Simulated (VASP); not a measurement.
# Gap, carriers and strain in PbS, part 7 of 9

Wanted: where the band edges of PbS lie, how heavy the carriers are and how strain moves the gap. The start is a computed cell from the Materials Project.

VASP 6.6.1, plane waves and PAW; the level of theory is named at each step.

So far, least gap on mesh and path (eV): step 3 (bands on a dense mesh, LDA) 0.305; step 5 (bands with spin-orbit coupling, LDA, spin-orbit coupling) 0.0590; step 8 (bands on the mesh of the strain series, LDA) 0.306; step 10 (bands of the strained cell, strain hydrostatic -0.5 %, LDA) 0.257.

### Step 14. Bands of the strained cell, strain along x -0.5 %

Level of this step: LDA; plane waves and PAW (Pb_d, S) (VASP).

INCAR reads:

```
SYSTEM = PbS
PREC = Accurate
ENCUT = 400
EDIFF = 1E-06
NELM = 100
ISMEAR = 0
SIGMA = 0.02
LREAL = .FALSE.
ALGO = Normal
GGA = CA
NBANDS = 22
LORBIT = 11
LWAVE = .FALSE.
LCHARG = .FALSE.
KPAR = 4
ISIF = 2
```

POSCAR reads:

```
PbS
1.0
    2.1020987069      1.2197459840      3.4519160000
   -2.1020987069      1.2197459840      3.4519160000
    0.0000000000     -2.4394919680      3.4519160000
Pb S
1 1
Direct
    0.0194340000      0.0194340000      0.0194340000
    0.5249640000      0.5249640000      0.5249640000
```

KPOINTS reads:

```
Automatic mesh
0
Gamma
8 8 8
0 0 0
```

KPOINTS_OPT reads:

```
Line mode
16
Line-mode
Reciprocal
 -0.50000000  -0.50000000  -0.50000000 X
  0.00000000   0.00000000   0.00000000 GAMMA

  0.00000000   0.00000000   0.00000000 GAMMA
  0.50000000   0.00000000   0.00000000 Y

  0.00000000  -0.50000000  -0.50000000 L
  0.00000000   0.00000000   0.00000000 GAMMA

  0.00000000   0.00000000   0.00000000 GAMMA
  0.00000000   0.00000000   0.50000000 Z

 -0.50000000  -0.50000000   0.00000000 N
  0.00000000   0.00000000   0.00000000 GAMMA

  0.00000000   0.00000000   0.00000000 GAMMA
  0.50000000   0.00000000   0.50000000 M

  0.00000000  -0.50000000   0.00000000 R
  0.00000000   0.00000000   0.00000000 GAMMA
```

The projector-augmented-wave data sets are Pb_d and S (LDA family, release 64).

Launch:

```
mpirun -np 4 vasp_std
```

The log of the run:

```text
[... set-up lines as in an earlier step ...]
 entering main loop
       N       E                     dE             d eps       ncg     rms          rms(c)
DAV:   1     0.155344988203E+03    0.15534E+03   -0.76046E+03  6640   0.809E+02
DAV:   2     0.228399676443E+01   -0.15306E+03   -0.14349E+03  6988   0.253E+02
DAV:   3    -0.100963731221E+02   -0.12380E+02   -0.12272E+02  8348   0.762E+01
DAV:   4    -0.104204182735E+02   -0.32405E+00   -0.32380E+00  7850   0.127E+01
[...]
DAV:  10    -0.996496540936E+01   -0.33401E-04   -0.17297E-04  7536   0.586E-02    0.831E-02
DAV:  11    -0.996495714908E+01    0.82603E-05   -0.23822E-05  8418   0.353E-02    0.948E-03
DAV:  12    -0.996495713940E+01    0.96838E-08   -0.42127E-07  5208   0.560E-03
   1 F= -.99649571E+01 E0= -.99649571E+01  d E =-.722849E-23
 Start KPOINTS_OPT (optional k-point list driver)
k-point batch [1-112\112]
       N       E                     dE             ncg
DAV:   1     0.766115376305E+04   -0.24430E+05     4972
DAV:   2    -0.100773055279E+05   -0.17738E+05     5408
DAV:   3    -0.114539136990E+05   -0.13766E+04     5986
DAV:   4    -0.114891309799E+05   -0.35217E+02     5954
[...]
DAV:   8    -0.114905441788E+05   -0.11637E-04     4720
DAV:   9    -0.114905441798E+05   -0.10144E-05     4158
DAV:  10    -0.114905441802E+05   -0.32590E-06     3946
```

It took 22 s on 4 MPI ranks of AMD EPYC 9R45, shared host; peak memory 0.99 GiB; 83 s of CPU time.

Parts of OUTCAR (step 14):

```text
  Total       -1.0716348     -1.1788060     -1.1540916      0.0000000     -0.0259865      0.0000000
  in kB      -32.3313181    -35.5646832    -34.8190475      0.0000000     -0.7840148      0.0000000
  external PRESSURE =     -34.2383496 kB  Pullay stress =       0.0000000 kB

 POSITION                                       TOTAL-FORCE (eV/Angst)
 -----------------------------------------------------------------------------------
      0.00000      0.00000      0.20125         0.000000     -0.001013     -0.001939
      0.00000      0.00000      5.43639         0.000000      0.001013      0.001939
 -----------------------------------------------------------------------------------
    total drift:                                0.000000      0.000000      0.000937

  FREE ENERGIE OF THE ION-ELECTRON SYSTEM (eV)
  ---------------------------------------------------
  free  energy   TOTEN  =        -9.9649571394 eV

  energy  without entropy=       -9.9649571394  energy(sigma->0) =       -9.96495714

[... 1 part as in an earlier step ...]

[... 2 further parts left out ...]
[key lines of the parts left out:]
E-fermi :   5.4821
```

The run ends at a pressure of -3.42 GPa, with forces up to 0.0022 eV/Å.

### Step 15. Strained cell, atoms relaxed, strain along x 0.5 %

Edit INCAR of step 14 so:

```diff
@@ -10,3 +10,3 @@
 GGA = CA
-NBANDS = 22
+NBANDS = 16
 LORBIT = 11
@@ -15,2 +15,5 @@
 KPAR = 4
+IBRION = 2
+NSW = 30
 ISIF = 2
+EDIFFG = -0.003
```

POSCAR reads:

```
PbS
1.0
    2.1232253271      1.2197459840      3.4519160000
   -2.1232253271      1.2197459840      3.4519160000
    0.0000000000     -2.4394919680      3.4519160000
Pb S
1 1
Direct
    0.0194340000      0.0194340000      0.0194340000
    0.5249640000      0.5249640000      0.5249640000
```

KPOINTS is that of step 14.

Launch:

```
mpirun -np 4 vasp_std
```

The log of the run:

```text
[... set-up lines as in an earlier step ...]
 entering main loop
       N       E                     dE             d eps       ncg     rms          rms(c)
DAV:   1     0.138880204349E+03    0.13888E+03   -0.82547E+03  4808   0.111E+03
DAV:   2    -0.355857884413E+00   -0.13924E+03   -0.13476E+03  5304   0.296E+02
DAV:   3    -0.102105112026E+02   -0.98547E+01   -0.98192E+01  6176   0.835E+01
DAV:   4    -0.104192951427E+02   -0.20878E+00   -0.20872E+00  6136   0.146E+01
[...]
DAV:  10    -0.995298757219E+01   -0.22863E-04   -0.15025E-04  5928   0.723E-02    0.517E-02
DAV:  11    -0.995298414798E+01    0.34242E-05   -0.15423E-05  6768   0.419E-02    0.864E-03
DAV:  12    -0.995298407143E+01    0.76546E-07   -0.62940E-07  4384   0.110E-02
   1 F= -.99529841E+01 E0= -.99529841E+01  d E =-.995298E+01
[... from here on, the cycles between the ionic steps are left out ...]
   2 F= -.99529865E+01 E0= -.99529865E+01  d E =-.245283E-05
   3 F= -.99529939E+01 E0= -.99529939E+01  d E =-.986946E-05
   4 F= -.99530087E+01 E0= -.99530087E+01  d E =-.246146E-04
   5 F= -.99530369E+01 E0= -.99530369E+01  d E =-.528072E-04
   6 F= -.99530868E+01 E0= -.99530868E+01  d E =-.102742E-03
   7 F= -.99531314E+01 E0= -.99531314E+01  d E =-.147311E-03
[...]
reached required accuracy - stopping structural energy minimisation
```

The job ended after 34 s (4 MPI ranks; peak memory 0.72 GiB).

Parts of OUTCAR (step 15):

```text
  Total       -1.3512161     -1.2515542     -1.2259131      0.0000000      0.0168080      0.0000000
  in kB      -40.3606765    -37.3837869    -36.6178908      0.0000000      0.5020529      0.0000000
  external PRESSURE =     -38.1207848 kB  Pullay stress =       0.0000000 kB

 POSITION                                       TOTAL-FORCE (eV/Angst)
 -----------------------------------------------------------------------------------
      0.00000      0.00423      0.17892         0.000000      0.001362      0.000771
      0.00000     -0.00423      5.45873         0.000000     -0.001362     -0.000771
 -----------------------------------------------------------------------------------
    total drift:                                0.000000     -0.000017      0.000613

  FREE ENERGIE OF THE ION-ELECTRON SYSTEM (eV)
  ---------------------------------------------------
  free  energy   TOTEN  =        -9.9531313825 eV

  energy  without entropy=       -9.9531313825  energy(sigma->0) =       -9.95313138

[... 2 parts as in an earlier step ...]

[... 2 further parts left out ...]
[key lines of the parts left out:]
E-fermi :   5.2914
```

The steps of the relaxation:

| step | energy less that of the first step (eV) | largest force (eV/Å) |
| --- | --- | --- |
| 1 | 0.0000 | 0.0050 |
| 2 | 0.0000 | 0.0045 |
| 3 | 0.0000 | 0.0042 |
| 4 | 0.0000 | 0.0037 |
| 5 | -0.0001 | 0.0037 |
| 6 | -0.0001 | 0.0037 |
| 7 | -0.0001 | 0.0016 |

The atoms that moved most (Å):

| atom | dx | dy | dz | length |
| --- | --- | --- | --- | --- |
| Pb1 | 0.000 | 0.004 | -0.022 | 0.023 |
| S2 | 0.000 | -0.004 | 0.022 | 0.023 |

Final coordinates:

```xyz
2
Lattice="2.1232 1.2197 3.4519 -2.1232 1.2197 3.4519 0.0000 -2.4395 3.4519" Properties=species:S:1:pos:R:3 pbc="T T T"
Pb    0.0000    0.0042    0.1789
S     0.0000   -0.0042    5.4587
```

From the first step to the last the energy fell by 0.000 eV, and the largest move was 0.023 Å (Pb1 and 1 other atom alike).

### Step 16. Bands of the strained cell, strain along x 0.5 %

Edit INCAR of step 15 so:

```diff
@@ -10,3 +10,3 @@
 GGA = CA
-NBANDS = 16
+NBANDS = 22
 LORBIT = 11
@@ -15,5 +15,2 @@
 KPAR = 4
-IBRION = 2
-NSW = 30
 ISIF = 2
-EDIFFG = -0.003
```

POSCAR reads:

```
PbS
1.0
    2.1232253271      1.2197459840      3.4519160000
   -2.1232253271      1.2197459840      3.4519160000
    0.0000000000     -2.4394919680      3.4519160000
Pb S
1 1
Direct
    0.0178555285      0.0178555285      0.0161218371
    0.5265424715      0.5265424715      0.5282761629
```

KPOINTS is that of step 15.

KPOINTS_OPT reads:

```
Line mode
16
Line-mode
Reciprocal
  0.00000000   0.00000000   0.00000000 GAMMA
  0.99751863   0.99751863   0.00496275 Y

  0.99751863   0.99751863   0.00496275 Y
  0.99770720   0.99770720   0.50458560 F

  0.99770720   0.99770720   0.50458560 F
 -0.00266995  -0.00266995  -1.49466010 H

 -0.00266995  -0.00266995  -1.49466010 H
 -0.50000000  -0.50000000  -0.50000000 Z

 -0.50000000  -0.50000000  -0.50000000 Z
 -1.00000000   0.00000000  -0.50000000 I

 -1.00000000   0.00000000  -0.50000000 I
 -0.99770720   0.00229280  -0.50458560 F1

  0.00266995   1.00266995   1.49466010 H1
  0.00248137   1.00248137   0.99503725 Y1

  0.00248137   1.00248137   0.99503725 Y1
 -0.50000000   0.50000000   0.00000000 X

 -0.50000000   0.50000000   0.00000000 X
  0.00000000   0.00000000   0.00000000 GAMMA

  0.00000000   0.00000000   0.00000000 GAMMA
  0.50000000   1.00000000   0.50000000 N

  0.00000000   0.50000000   0.00000000 M
  0.00000000   0.00000000   0.00000000 GAMMA
```

Launch:

```
mpirun -np 4 vasp_std
```

The log of the run:

```text
[... set-up lines as in an earlier step ...]
 entering main loop
       N       E                     dE             d eps       ncg     rms          rms(c)
DAV:   1     0.156737150888E+03    0.15674E+03   -0.77149E+03  6638   0.807E+02
DAV:   2     0.253602665269E+01   -0.15420E+03   -0.14503E+03  7024   0.254E+02
DAV:   3    -0.100769404664E+02   -0.12613E+02   -0.12504E+02  8308   0.771E+01
DAV:   4    -0.104141244675E+02   -0.33718E+00   -0.33691E+00  7886   0.129E+01
[...]
DAV:  10    -0.995313940585E+01   -0.33442E-04   -0.18281E-04  7584   0.602E-02    0.814E-02
DAV:  11    -0.995313136872E+01    0.80371E-05   -0.23786E-05  8366   0.339E-02    0.107E-02
DAV:  12    -0.995313133623E+01    0.32494E-07   -0.55840E-07  5300   0.550E-03
   1 F= -.99531313E+01 E0= -.99531313E+01  d E =-.336706E-21
 Start KPOINTS_OPT (optional k-point list driver)
k-point batch [1-150\176]
       N       E                     dE             ncg
DAV:   1     0.765614578666E+04   -0.48029E+05     6656
DAV:   2    -0.153469051828E+05   -0.23003E+05     7112
DAV:   3    -0.171780179159E+05   -0.18311E+04     8052
DAV:   4    -0.172263700537E+05   -0.48352E+02     7948
[...]
DAV:   8    -0.172282228326E+05   -0.11692E-04     6330
DAV:   9    -0.172282228338E+05   -0.12332E-05     5718
DAV:  10    -0.172282228342E+05   -0.36465E-06     5400
k-point batch [151-176\176]
       N       E                     dE             ncg
DAV:   1     0.522451314482E+05   -0.81479E+04     1150
DAV:   2     0.481762856143E+05   -0.40688E+04     1224
DAV:   3     0.478506069895E+05   -0.32568E+03     1412
DAV:   4     0.478420297201E+05   -0.85773E+01     1344
DAV:   5     0.478417053652E+05   -0.32435E+00     1598
DAV:   6     0.478416923518E+05   -0.13013E-01     1554
DAV:   7     0.478416922056E+05   -0.14627E-03     1642
DAV:   8     0.478416922045E+05   -0.10556E-05     1026
DAV:   9     0.478416922043E+05   -0.24708E-06      944
```

Run time: 27 s. Hardware: 4 MPI ranks; peak memory 1 GiB; 1.8 min of CPU time.

OUTCAR, selected parts (step 16):

```text
  Total       -1.3521730     -1.2526399     -1.2276728      0.0000000      0.0167866      0.0000000
  in kB      -40.3892595    -37.4162157    -36.6704520      0.0000000      0.5014149      0.0000000
  external PRESSURE =     -38.1586424 kB  Pullay stress =       0.0000000 kB

 POSITION                                       TOTAL-FORCE (eV/Angst)
 -----------------------------------------------------------------------------------
      0.00000      0.00423      0.17892         0.000000      0.001359      0.000814
      0.00000     -0.00423      5.45873         0.000000     -0.001359     -0.000814
 -----------------------------------------------------------------------------------
    total drift:                               -0.000000      0.000066      0.000548

  FREE ENERGIE OF THE ION-ELECTRON SYSTEM (eV)
  ---------------------------------------------------
  free  energy   TOTEN  =        -9.9531313362 eV

  energy  without entropy=       -9.9531313362  energy(sigma->0) =       -9.95313134

[... 2 parts as in an earlier step ...]

[... 1 further part left out ...]
[key lines of the parts left out:]
E-fermi :   5.3234
```

The path was typed for another setting of this lattice: F, F1, H, H1, I, N, X, Y and Y1 lie outside the first zone, so these labels don't mark the standard points and true extrema may be missed.

The electronic bands at the labelled points (eV, zero at the valence-band top; v1 is the highest filled band, c1 the lowest empty one):

| point | v4 | v3 | v2 | v1 | c1 | c2 | c3 | c4 |
| --- | --- | --- | --- | --- | --- | --- | --- | --- |
| Γ | -6.09 | -2.01 | -2.01 | -1.96 | 4.92 | 4.99 | 5.02 | 6.73 |
| Y | -6.09 | -2.02 | -2.01 | -1.96 | 4.92 | 4.99 | 5.02 | 6.73 |
| F | -8.72 | -1.66 | -1.63 | -0.04 | 0.35 | 1.94 | 1.96 | 8.45 |
| H | -8.72 | -1.66 | -1.63 | -0.04 | 0.35 | 1.94 | 1.96 | 8.45 |
| Z | -8.69 | -1.64 | -1.62 | -0.14 | 0.44 | 1.91 | 1.94 | 8.43 |
| I | -8.72 | -1.66 | -1.62 | -0.03 | 0.34 | 1.94 | 1.95 | 8.45 |
| F1 | -8.72 | -1.66 | -1.63 | -0.04 | 0.35 | 1.94 | 1.96 | 8.45 |
| jump to H1 | -8.72 | -1.66 | -1.63 | -0.04 | 0.35 | 1.94 | 1.96 | 8.45 |
| Y1 | -6.09 | -2.02 | -2.01 | -1.96 | 4.92 | 4.99 | 5.02 | 6.73 |
| X | -7.23 | -4.97 | -3.29 | -3.21 | 3.79 | 5.43 | 5.50 | 5.57 |
| Γ | -6.09 | -2.01 | -2.01 | -1.96 | 4.92 | 4.99 | 5.02 | 6.73 |
| N | -7.22 | -4.96 | -3.26 | -3.23 | 3.81 | 5.39 | 5.51 | 5.59 |
| jump to M | -8.75 | -1.64 | -1.62 | 0.00 | 0.35 | 1.97 | 1.98 | 8.45 |
| Γ | -6.09 | -2.01 | -2.01 | -1.96 | 4.92 | 4.99 | 5.02 | 6.73 |

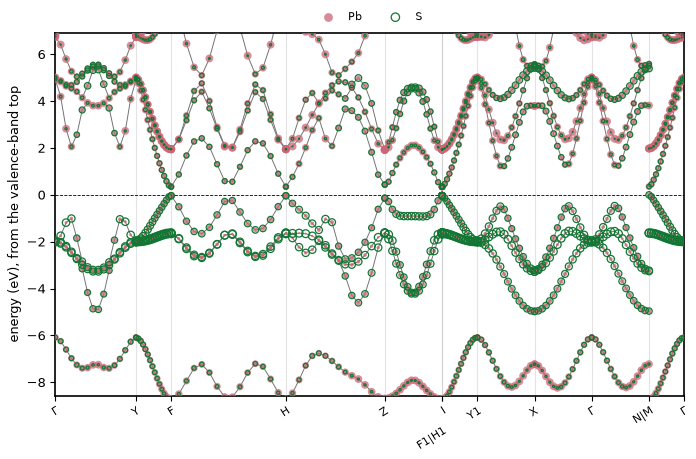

Electronic bands along the path; dots are coloured as in the legend, and their area grows with the weight.

Between step 8 and this run (strain along x 0.5 %) the value for the least gap on mesh and path moves from 0.306 eV to 0.341 eV.

### Step 17. Strained cell, atoms relaxed

Edit INCAR of step 16 so:

```diff
@@ -10,3 +10,3 @@
 GGA = CA
-NBANDS = 22
+NBANDS = 16
 LORBIT = 11
@@ -15,2 +15,5 @@
 KPAR = 4
+IBRION = 2
+NSW = 30
 ISIF = 2
+EDIFFG = -0.003
```

POSCAR reads:

```
PbS
1.0
    2.1126620170      1.2136472541      3.4519160000
   -2.1126620170      1.2136472541      3.4519160000
    0.0000000000     -2.4272945082      3.4519160000
Pb S
1 1
Direct
    0.0194340000      0.0194340000      0.0194340000
    0.5249640000      0.5249640000      0.5249640000
```

KPOINTS is that of step 16.

Launch:

```
mpirun -np 4 vasp_std
```

The log of the run:

```text
[... set-up lines as in an earlier step ...]
 entering main loop
       N       E                     dE             d eps       ncg     rms          rms(c)
DAV:   1     0.139594092292E+03    0.13959E+03   -0.82114E+03  4800   0.111E+03
DAV:   2    -0.352841507473E+00   -0.13995E+03   -0.13584E+03  5360   0.298E+02
DAV:   3    -0.102122804567E+02   -0.98594E+01   -0.97885E+01  6168   0.835E+01
DAV:   4    -0.104236070558E+02   -0.21133E+00   -0.21125E+00  6224   0.147E+01
[...]
DAV:  10    -0.996495623977E+01   -0.22073E-04   -0.14020E-04  5968   0.713E-02    0.471E-02
DAV:  11    -0.996495306211E+01    0.31777E-05   -0.15082E-05  6808   0.421E-02    0.982E-03
DAV:  12    -0.996495298114E+01    0.80969E-07   -0.60975E-07  4312   0.108E-02
   1 F= -.99649530E+01 E0= -.99649530E+01  d E =-.996495E+01
[...]
reached required accuracy - stopping structural energy minimisation
```

Wall time 12 s (4 MPI ranks); peak memory 0.69 GiB.

From OUTCAR (step 17):

```text
  Total       -1.1802000     -1.0729144     -1.1553620      0.0000000      0.0266347      0.0000000
  in kB      -35.6067418    -32.3699236    -34.8573747      0.0000000      0.8035720      0.0000000
  external PRESSURE =     -34.2780134 kB  Pullay stress =       0.0000000 kB

 POSITION                                       TOTAL-FORCE (eV/Angst)
 -----------------------------------------------------------------------------------
      0.00000      0.00000      0.20125         0.000000      0.001033     -0.001915
      0.00000      0.00000      5.43639         0.000000     -0.001033      0.001915
 -----------------------------------------------------------------------------------
    total drift:                                0.000000     -0.000003      0.000947

  FREE ENERGIE OF THE ION-ELECTRON SYSTEM (eV)
  ---------------------------------------------------
  free  energy   TOTEN  =        -9.9649529811 eV

  energy  without entropy=       -9.9649529811  energy(sigma->0) =       -9.96495298

[... 2 parts as in an earlier step ...]

[... 2 further parts left out ...]
[key lines of the parts left out:]
E-fermi :   5.4823
```

### Step 18. Bands of the strained cell

Edit INCAR of step 17 so:

```diff
@@ -10,3 +10,3 @@
 GGA = CA
-NBANDS = 16
+NBANDS = 22
 LORBIT = 11
@@ -15,5 +15,2 @@
 KPAR = 4
-IBRION = 2
-NSW = 30
 ISIF = 2
-EDIFFG = -0.003
```

POSCAR is that of step 17.

KPOINTS is that of step 17.

KPOINTS_OPT reads:

```
Line mode
16
Line-mode
Reciprocal
  0.00000000   0.00000000   0.00000000 GAMMA
 -0.99750625  -0.99750625  -0.00498750 Y

 -0.99750625  -0.99750625  -0.00498750 Y
 -0.99935544  -0.99935544  -0.50128911 F

 -0.99935544  -0.99935544  -0.50128911 F
  0.00434294   0.00434294   1.49131411 H

  0.00434294   0.00434294   1.49131411 H
  0.50000000   0.50000000   0.50000000 Z

  0.50000000   0.50000000   0.50000000 Z
  0.00000000   1.00000000   0.50000000 I

  0.00000000   1.00000000   0.50000000 I
 -0.00064456   0.99935544   0.50128911 F1

 -1.00434294  -0.00434294  -1.49131411 H1
 -1.00249375  -0.00249375  -0.99501250 Y1

 -1.00249375  -0.00249375  -0.99501250 Y1
 -0.50000000   0.50000000   0.00000000 X

 -0.50000000   0.50000000   0.00000000 X
  0.00000000   0.00000000   0.00000000 GAMMA

  0.00000000   0.00000000   0.00000000 GAMMA
 -1.00000000  -0.50000000  -0.50000000 N

 -0.50000000   0.00000000   0.00000000 M
  0.00000000   0.00000000   0.00000000 GAMMA
```

Launch:

```
mpirun -np 4 vasp_std
```

The log of the run:

```text
[... set-up lines as in an earlier step ...]
 entering main loop
       N       E                     dE             d eps       ncg     rms          rms(c)
DAV:   1     0.153581685816E+03    0.15358E+03   -0.76803E+03  6646   0.810E+02
DAV:   2     0.213610243114E+01   -0.15145E+03   -0.14226E+03  6980   0.252E+02
DAV:   3    -0.101051743003E+02   -0.12241E+02   -0.12140E+02  8422   0.754E+01
DAV:   4    -0.104204732307E+02   -0.31530E+00   -0.31505E+00  7800   0.125E+01
[...]
DAV:  10    -0.996496109701E+01   -0.33145E-04   -0.17171E-04  7536   0.584E-02    0.828E-02
DAV:  11    -0.996495296879E+01    0.81282E-05   -0.23624E-05  8396   0.352E-02    0.951E-03
DAV:  12    -0.996495295892E+01    0.98746E-08   -0.41760E-07  5208   0.553E-03
   1 F= -.99649530E+01 E0= -.99649530E+01  d E =-.202807E-22
 Start KPOINTS_OPT (optional k-point list driver)
k-point batch [1-150\176]
       N       E                     dE             ncg
DAV:   1     0.814521964581E+04   -0.47441E+05     6704
DAV:   2    -0.150052807324E+05   -0.23151E+05     7078
DAV:   3    -0.168746404281E+05   -0.18694E+04     8112
DAV:   4    -0.169247135839E+05   -0.50073E+02     7956
[...]
DAV:   8    -0.169266037995E+05   -0.11356E-04     6308
DAV:   9    -0.169266038007E+05   -0.11258E-05     5660
DAV:  10    -0.169266038011E+05   -0.41373E-06     5340
k-point batch [151-176\176]
       N       E                     dE             ncg
DAV:   1     0.508987534999E+05   -0.81973E+04     1144
DAV:   2     0.469357924651E+05   -0.39630E+04     1228
DAV:   3     0.466263492135E+05   -0.30944E+03     1384
DAV:   4     0.466183400584E+05   -0.80092E+01     1428
DAV:   5     0.466180383959E+05   -0.30166E+00     1548
DAV:   6     0.466180277997E+05   -0.10596E-01     1536
DAV:   7     0.466180276276E+05   -0.17215E-03     1638
DAV:   8     0.466180276256E+05   -0.20253E-05     1090
DAV:   9     0.466180276254E+05   -0.17062E-06      968
```

Run time: 27 s. Hardware: 4 MPI ranks; peak memory 1 GiB.

OUTCAR, selected parts (step 18):

```text
  Total       -1.1789051     -1.0716185     -1.1540873      0.0000000      0.0266329      0.0000000
  in kB      -35.5676720    -32.3308257    -34.8189184      0.0000000      0.8035179      0.0000000
  external PRESSURE =     -34.2391387 kB  Pullay stress =       0.0000000 kB

 POSITION                                       TOTAL-FORCE (eV/Angst)
 -----------------------------------------------------------------------------------
      0.00000      0.00000      0.20125         0.000000      0.001037     -0.001945
      0.00000      0.00000      5.43639         0.000000     -0.001037      0.001945
 -----------------------------------------------------------------------------------
    total drift:                                0.000000      0.000004      0.000926

  FREE ENERGIE OF THE ION-ELECTRON SYSTEM (eV)
  ---------------------------------------------------
  free  energy   TOTEN  =        -9.9649529589 eV

  energy  without entropy=       -9.9649529589  energy(sigma->0) =       -9.96495296

[... 2 parts as in an earlier step ...]

[... 1 further part left out ...]
[key lines of the parts left out:]
E-fermi :   5.4702
```

The run ends at a pressure of -3.42 GPa, with forces up to 0.0022 eV/Å.

(Part 7 of 9 ends here.)

[Lines on the potential files, build, host, timing and source positions are cut from VASP's logs without a mark.]

[Logs are printed without paths, hosts, clocks, repeated set-up lines and the standing remarks that a program may print on its own settings, such as how far it seeks lower states.]

[Hosts, paths, dates, database ids (printed as entryN), source tags and the programs' standing remarks are cut or masked in the printed files.]

[In band tables of VASP the shares of atoms and orbitals are scaled to a sum of 1 inside the atoms' spheres.]
